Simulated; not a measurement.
# RuCl+ (singlet): PBE, r2SCAN, PBE0, B3LYP, wB97M-V, B2PLYP, RPA-PBE over vertical gaps between states, def2-SVP

Aim: run RuCl+ (singlet) with these functionals over vertical gaps between states, and hold them against the top wave-function level at the same points.

The runs use an electronic-structure code, Gaussian basis; def2-SVP, all electrons in the functionals, frozen cores in the correlation of double hybrids and RPA.

Plan: PBE, r2SCAN, PBE0, B3LYP, wB97M-V, B2PLYP, RPA-PBE, at charge 1, singlet; charge 1, triplet.

11 further runs of the same task are left out: 2 for a known fault of the program, 4 that didn't finish, 5 set aside as unsound or not needed. Runs told in other sessions of the task aren't counted.

**1. What is computed**

The geometry is a PBE0/def2-TZVP stationary point (not a proven minimum). No spin-orbit coupling is included. Elements past krypton take def2 core potentials.

2 atoms, charge 1, spin multiplicity 1.

Atoms are counted from 1 here; the program's logs count them from 0.

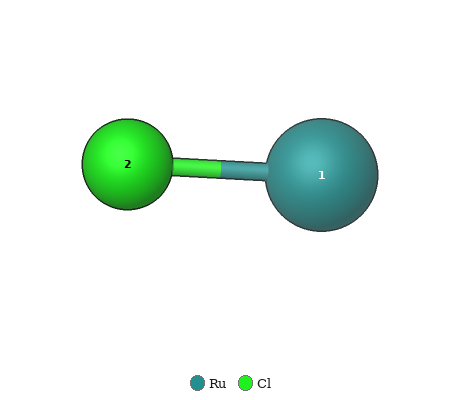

The structure; ruthenium teal, chlorine green; atoms are numbered from 1 in the order of the file.

No dispersion term is added; wB97M-V holds VV10 nonlocal correlation. B3LYP takes the VWN-RPA correlation.

The geometry shown and the zero of energy belong to the point charge 1, singlet. The yardstick, UCCSD(T), and other wave-function levels (R restricted, U unrestricted, valence and pair active spaces) come from earlier runs.

**2. PBE, charge 1, singlet**

in.yaml

```yaml
crystal:
  periodic: [false, false, false]
  atoms:
    - {symbol: Ru, position_ang: [0.000000, 0.000000, 0.000000]}
    - {symbol: Cl, position_ang: [0.000000, 0.000000, 2.085200]}
basis:
  gaussian: {orbitals: def2-SVP}
total_charge: 1
magnetization: {spin_polarized: true, initial_magnetization: 0}
hamiltonian: {xc: {name: PBE}}
output: {orbitals: {seedname: orbitals}}
```

Run with:

```
> dft run in.yaml --threads 1 --pin off --events-out ev --progress --plain --max-ram 2393MiB
```

What it wrote:

```text
Functional definition: PBE
  name "PBE"
  cite "Perdew, Burke & Ernzerhof, Phys. Rev. Lett. 77, 3865 (1996) doi:10.1103/PhysRevLett.77.3865"
  parent pbe
  parameter kappa = 0.804
  parameter beta = 0.06672455060314922
  exchange = pbe_x(kappa = kappa, mu = beta*pi^2/3)
  correlation = pbe_c(beta = beta)
494 factors; their error is unknown
mean field evaluation 1: about -15069.2785 eV, gradient 5.6e1 eV
mean field evaluation 2: about -14878.4595 eV, gradient 1.5e2 eV
mean field evaluation 4: about -15038.3039 eV, gradient 9.3e1 eV
mean field evaluation 8: about -15076.4222 eV, gradient 2.8e1 eV
mean field evaluation 16: about -15084.6410 eV, gradient 7.7e-1 eV
mean field evaluation 32: about -15085.8523 eV, gradient 3.3e-4 eV
mean field evaluation 64: about -15085.8511 eV, gradient 5.1e-1 eV
mean field evaluation 96: about -15085.8710 eV, gradient 5.6e-1 eV
mean field evaluation 128: about -15085.8523 eV, gradient 2.3e-3 eV
mean field evaluation 160: about -15085.8514 eV, gradient 5.1e-5 eV
mean field evaluation 192: about -15085.8545 eV, gradient 3.4e-4 eV
mean field evaluation 224: about -15085.8519 eV, gradient 1.2e-1 eV
mean field evaluation 256: about -15085.8028 eV, gradient 1.2e-1 eV
mean field evaluation 288: about -15084.7129 eV, gradient 5.6e0 eV
mean field evaluation 320: about -15085.8382 eV, gradient 5.0e-1 eV
mean field evaluation 352: about -15085.8523 eV, gradient 2.3e-2 eV
mean field evaluation 384: about -15085.8516 eV, gradient 2.0e-1 eV
mean field -15085.85451719 eV, -554.3949279472 hartree, gradient 2.6e-6 eV, S^2 1.939843; 15 other end points of the search recorded, 0 dependent functions left out
reference -15085.85456153 eV, -554.3949295769 hartree; 16, 16 occupied and 33, 33 virtual orbitals, 494 factors
Total energy: -15085.85456153 eV, -554.3949295769 hartree
```

Run time: 31 s. Hardware: 1 thread of Arm Neoverse V1, shared host.

From the report: ⟨S²⟩ of the determinant 1.940 (pure singlet: 0.00). The determinant of PBE (⟨S²⟩ 1.94) is far from a pure spin state, so its energy mixes those of several spin states; that is harmless only where they are near-degenerate.

**3. PBE, charge 1, triplet**

Changes to in.yaml since step 2:

```diff
@@ -8,3 +8,3 @@
 total_charge: 1
-magnetization: {spin_polarized: true, initial_magnetization: 0}
+magnetization: {spin_polarized: true, initial_magnetization: 2}
 hamiltonian: {xc: {name: PBE}}
```

Launched as before.

What it wrote, cut to the lines that bear on the results:

```text
Functional definition: PBE
  name "PBE"
  cite "Perdew, Burke & Ernzerhof, Phys. Rev. Lett. 77, 3865 (1996) doi:10.1103/PhysRevLett.77.3865"
  parent pbe
[...]
494 factors; their error is unknown
[...]
mean field -15086.16287488 eV, -554.4062598832 hartree, gradient 5.1e-6 eV, S^2 2.942462; 18 other end points of the search recorded, 0 dependent functions left out
reference -15086.16291937 eV, -554.4062615182 hartree; 17, 15 occupied and 32, 34 virtual orbitals, 494 factors
Total energy: -15086.16291937 eV, -554.4062615182 hartree
```

It took 36 s on 1 thread of Arm Neoverse V1, shared host.

From the report: ⟨S²⟩ of the determinant 2.942 (pure triplet: 2.00). The determinant of PBE (⟨S²⟩ 2.94) is far from a pure spin state, so its energy mixes those of several spin states; that is harmless only where they are near-degenerate.

From charge 1, singlet: -0.308 eV.

**4. r2SCAN, charge 1, singlet**

in.yaml

```yaml
crystal:
  periodic: [false, false, false]
  atoms:
    - {symbol: Ru, position_ang: [0.000000, 0.000000, 0.000000]}
    - {symbol: Cl, position_ang: [0.000000, 0.000000, 2.085200]}
basis:
  gaussian: {orbitals: def2-SVP}
total_charge: 1
magnetization: {spin_polarized: true, initial_magnetization: 0}
hamiltonian: {xc: {name: r2SCAN}}
```

The command is unchanged.

What it wrote, cut to the lines that bear on the results:

```text
Functional definition: r2SCAN
  name "r2SCAN"
  cite "Furness, Kaplan, Ning, Perdew & Sun, J. Phys. Chem. Lett. 11, 8208 (2020) doi:10.1021/acs.jpclett.0c02405"
  cite "Furness, Kaplan, Ning, Perdew & Sun, J. Phys. Chem. Lett. 11, 9248 (2020) doi:10.1021/acs.jpclett.0c03077"
  parent r2scan
[...]
494 factors; their error is unknown
[...]
mean field -15090.62765190 eV, -554.5703374124 hartree, gradient 6.6e-6 eV, S^2 2.007019; 27 other end points of the search recorded, 0 dependent functions left out
reference -15090.62767179 eV, -554.5703381434 hartree; 16, 16 occupied and 33, 33 virtual orbitals, 494 factors
Total energy: -15090.62767179 eV, -554.5703381434 hartree
```

It took 1.7 min on 1 thread of Arm Neoverse V1, shared host.

From the report: ⟨S²⟩ of the determinant 2.007 (pure singlet: 0.00). The determinant of r2SCAN (⟨S²⟩ 2.01) is far from a pure spin state, so its energy mixes those of several spin states; that is harmless only where they are near-degenerate.

**5. r2SCAN, charge 1, triplet**

Changes to in.yaml since step 4:

```diff
@@ -8,3 +8,4 @@
 total_charge: 1
-magnetization: {spin_polarized: true, initial_magnetization: 0}
+magnetization: {spin_polarized: true, initial_magnetization: 2}
 hamiltonian: {xc: {name: r2SCAN}}
+output: {forces: true}
```

The command is unchanged.

What it wrote, cut to the lines that bear on the results:

```text
Functional definition: r2SCAN
  name "r2SCAN"
  cite "Furness, Kaplan, Ning, Perdew & Sun, J. Phys. Chem. Lett. 11, 8208 (2020) doi:10.1021/acs.jpclett.0c02405"
  cite "Furness, Kaplan, Ning, Perdew & Sun, J. Phys. Chem. Lett. 11, 9248 (2020) doi:10.1021/acs.jpclett.0c03077"
  parent r2scan
[...]
494 factors; their error is unknown
[...]
mean field -15090.92527320 eV, -554.5812747936 hartree, gradient 5.1e-9 eV, S^2 2.973533; 20 other end points of the search recorded, 0 dependent functions left out
[...]
reference -15090.92529334 eV, -554.5812755335 hartree; 17, 15 occupied and 32, 34 virtual orbitals, 494 factors
Total energy: -15090.92529334 eV, -554.5812755335 hartree
Atom 0 at     0.000000     0.000000     0.000000 Å, force    -0.000000     0.000000    -1.441919 eV/Å
Atom 1 at     0.000000     0.000000     2.085200 Å, force     0.000000    -0.000000     1.441919 eV/Å
Dipole moment:    -0.000000    -0.000000    -0.642441 e Å
```

Wall time 98 s (1 thread of Arm Neoverse V1, shared host).

From the report: ⟨S²⟩ of the determinant 2.974 (pure triplet: 2.00). The determinant of r2SCAN (⟨S²⟩ 2.97) is far from a pure spin state, so its energy mixes those of several spin states; that is harmless only where they are near-degenerate.

From charge 1, singlet: -0.298 eV.

**6. PBE0, charge 1, singlet**

Changes to in.yaml since step 5:

```diff
@@ -8,4 +8,4 @@
 total_charge: 1
-magnetization: {spin_polarized: true, initial_magnetization: 2}
-hamiltonian: {xc: {name: r2SCAN}}
-output: {forces: true}
+magnetization: {spin_polarized: true, initial_magnetization: 0}
+hamiltonian: {xc: {name: PBE0}}
+output: {orbitals: {seedname: orbitals}}
```

Same command.

What it wrote, cut to the lines that bear on the results:

```text
Functional definition: PBE0
  name "PBE0"
  cite "Adamo & Barone, J. Chem. Phys. 110, 6158 (1999) doi:10.1063/1.478522"
  cite "Perdew, Burke & Ernzerhof, Phys. Rev. Lett. 77, 3865 (1996) doi:10.1103/PhysRevLett.77.3865"
  parent pbe
[...]
490 factors; integrals over basis functions are off by at most 6.9e-4 eV
[...]
mean field -15085.88206892 eV, -554.3959404546 hartree, gradient 3.5e-6 eV, S^2 2.008061; 14 other end points of the search recorded, 0 dependent functions left out
reference -15085.88210220 eV, -554.3959416777 hartree; 16, 16 occupied and 33, 33 virtual orbitals, 490 factors
Total energy: -15085.88210220 eV, -554.3959416777 hartree
```

It took 24 s on 1 thread of Arm Neoverse V1, shared host.

From the report: ⟨S²⟩ of the determinant 2.008 (pure singlet: 0.00). The determinant of PBE0 (⟨S²⟩ 2.01) is far from a pure spin state, so its energy mixes those of several spin states; that is harmless only where they are near-degenerate.

Orbitals, density, ELF and potential are computed afterwards from the orbital file.

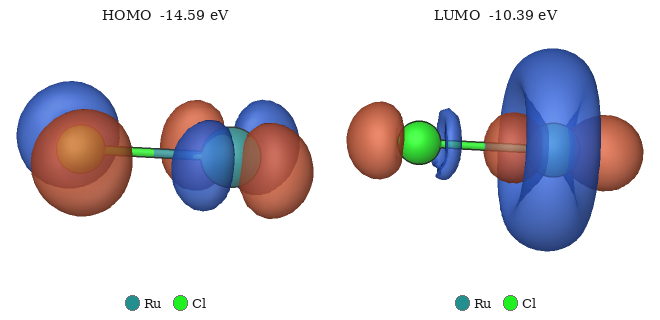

PBE0/def2-SVP orbitals (alpha spin) near the gap, drawn at the value that encloses 70 % of each; the two colours are the two signs.

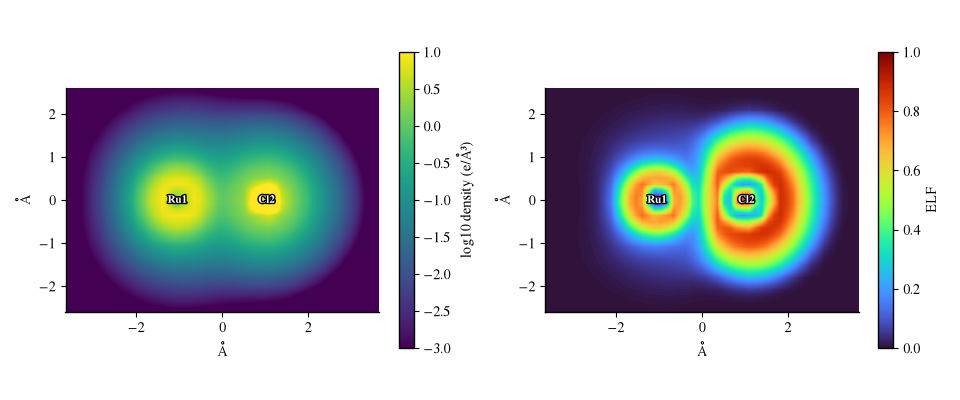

Density (left) and ELF (right) in a plane through or near 2 of the atoms.

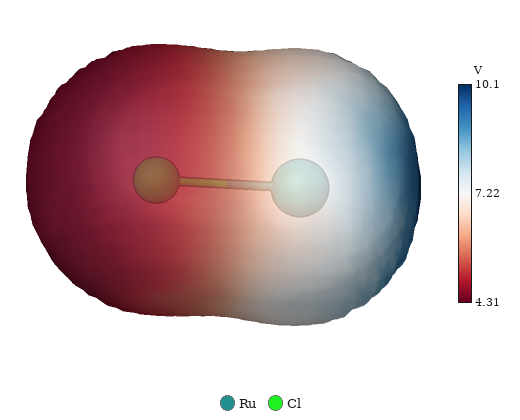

Electrostatic potential on the surface of density 0.002 e/bohr³; red is low, blue high. It runs from 4.31 V near Cl2 to 10.12 V near Ru1.

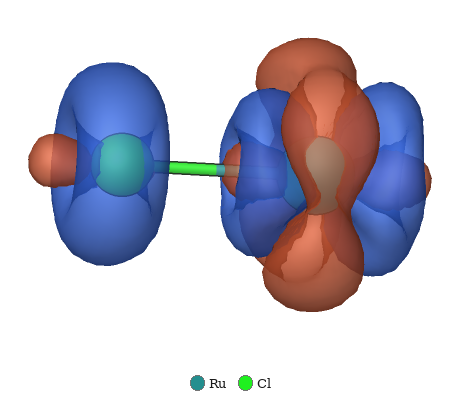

Spin density at ±0.05 e/Å³ (alpha excess blue, beta excess red).

**7. PBE0, charge 1, triplet**

Changes to in.yaml since step 6:

```diff
@@ -8,4 +8,4 @@
 total_charge: 1
-magnetization: {spin_polarized: true, initial_magnetization: 0}
+magnetization: {spin_polarized: true, initial_magnetization: 2}
 hamiltonian: {xc: {name: PBE0}}
-output: {orbitals: {seedname: orbitals}}
+output: {forces: true, orbitals: {seedname: orbitals}}
```

Same command.

What it wrote, cut to the lines that bear on the results:

```text
Functional definition: PBE0
  name "PBE0"
  cite "Adamo & Barone, J. Chem. Phys. 110, 6158 (1999) doi:10.1063/1.478522"
  cite "Perdew, Burke & Ernzerhof, Phys. Rev. Lett. 77, 3865 (1996) doi:10.1103/PhysRevLett.77.3865"
  parent pbe
[...]
490 factors; integrals over basis functions are off by at most 6.9e-4 eV
[...]
mean field -15086.19755188 eV, -554.4075342397 hartree, gradient 5.1e-8 eV, S^2 2.959935; 15 other end points of the search recorded, 0 dependent functions left out
[...]
reference -15086.19758534 eV, -554.4075354694 hartree; 17, 15 occupied and 32, 34 virtual orbitals, 490 factors
Total energy: -15086.19758534 eV, -554.4075354694 hartree
Atom 0 at     0.000000     0.000000     0.000000 Å, force    -0.000000     0.000000    -1.426226 eV/Å
Atom 1 at     0.000000     0.000000     2.085200 Å, force     0.000000    -0.000000     1.426226 eV/Å
Dipole moment:    -0.000000     0.000000    -0.696992 e Å
```

Run time: 34 s. Hardware: 1 thread of Arm Neoverse V1, shared host.

From the report: ⟨S²⟩ of the determinant 2.960 (pure triplet: 2.00). The determinant of PBE0 (⟨S²⟩ 2.96) is far from a pure spin state, so its energy mixes those of several spin states; that is harmless only where they are near-degenerate.

From charge 1, singlet: -0.315 eV.

**8. B3LYP, charge 1, singlet**

in.yaml

```yaml
crystal:
  periodic: [false, false, false]
  atoms:
    - {symbol: Ru, position_ang: [0.000000, 0.000000, 0.000000]}
    - {symbol: Cl, position_ang: [0.000000, 0.000000, 2.085200]}
basis:
  gaussian: {orbitals: def2-SVP}
total_charge: 1
magnetization: {spin_polarized: true, initial_magnetization: 0}
hamiltonian: {xc: {name: B3LYP}}
```

Launched as before.

What it wrote, cut to the lines that bear on the results:

```text
Functional definition: B3LYP
  name "B3LYP"
  cite "Stephens, Devlin, Chabalowski & Frisch, J. Phys. Chem. 98, 11623 (1994) doi:10.1021/j100096a001"
  cite "Becke, Phys. Rev. A 38, 3098 (1988) doi:10.1103/PhysRevA.38.3098"
  cite "Lee, Yang & Parr, Phys. Rev. B 37, 785 (1988) doi:10.1103/PhysRevB.37.785"
  cite "Vosko, Wilk & Nusair, Can. J. Phys. 58, 1200 (1980) doi:10.1139/p80-159"
[...]
490 factors; integrals over basis functions are off by at most 6.9e-4 eV
[...]
mean field -15091.59031134 eV, -554.6057144943 hartree, gradient 5.4e-6 eV, S^2 2.006012; 18 other end points of the search recorded, 0 dependent functions left out
reference -15091.59051236 eV, -554.6057218819 hartree; 16, 16 occupied and 33, 33 virtual orbitals, 490 factors
Total energy: -15091.59051236 eV, -554.6057218819 hartree
```

Wall time 32 s (1 thread of Arm Neoverse V1, shared host).

From the report: ⟨S²⟩ of the determinant 2.006 (pure singlet: 0.00). The determinant of B3LYP (⟨S²⟩ 2.01) is far from a pure spin state, so its energy mixes those of several spin states; that is harmless only where they are near-degenerate.

(Continued in part 2 of 2.)
